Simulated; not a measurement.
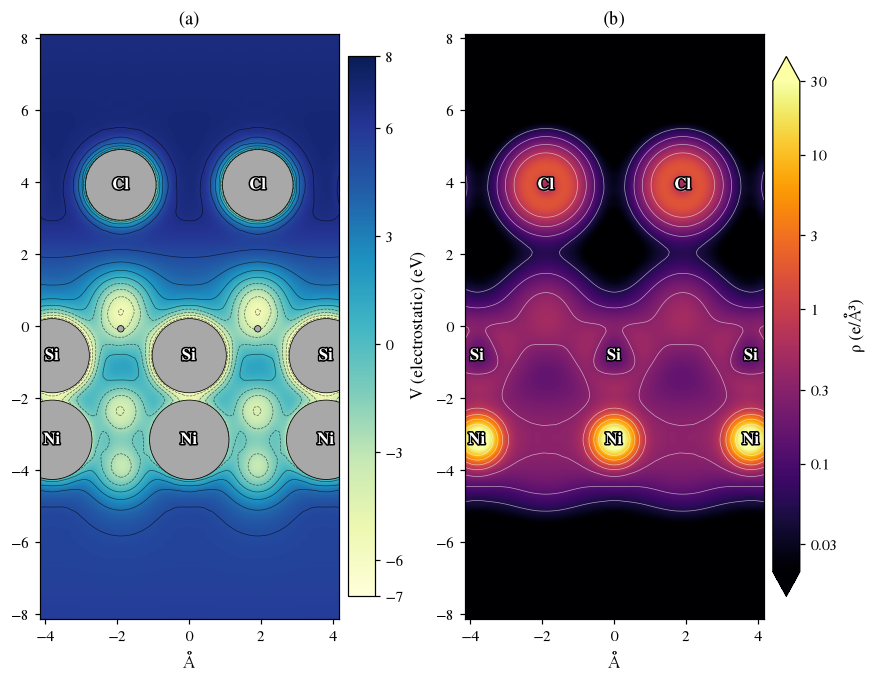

The picture shows: Si4Ni2Cl (slab). (a) electrostatic potential (local pseudopotential plus Hartree) felt by an electron; (b) valence pseudo-density on the (010) plane of the calculation cell, a cut from vacuum to vacuum. Grey discs cover the atomic cores in the potential map.

A point of a scan over the structure, not its minimum; not relaxed (largest force 1.0 eV/Å); computed without spin polarisation; PAW files of the earlier set (soft_1).

Method: DFT PBE+D3(BJ), scalar-relativistic, plane waves, PAW.

The density is the valence pseudo-density of a PAW calculation; it isn't the true density close to the nuclei.

What do the fields say about this system?

Answer. The plane passes through Ni, Si and Cl nuclei.
The density dies away to nearly zero in the vacuum.

Does the calculation give a band gap?

Answer. It is metallic or semimetallic at this level of theory: no gap opens.

Time and hardware: the PBE+D3(BJ) single point behind this (7 atoms in its input) took 42 s of wall time on one thread of Intel Xeon 6975P-C (Granite Rapids), with a peak memory of 0.59 GiB. The host was shared, and the program was a development build.
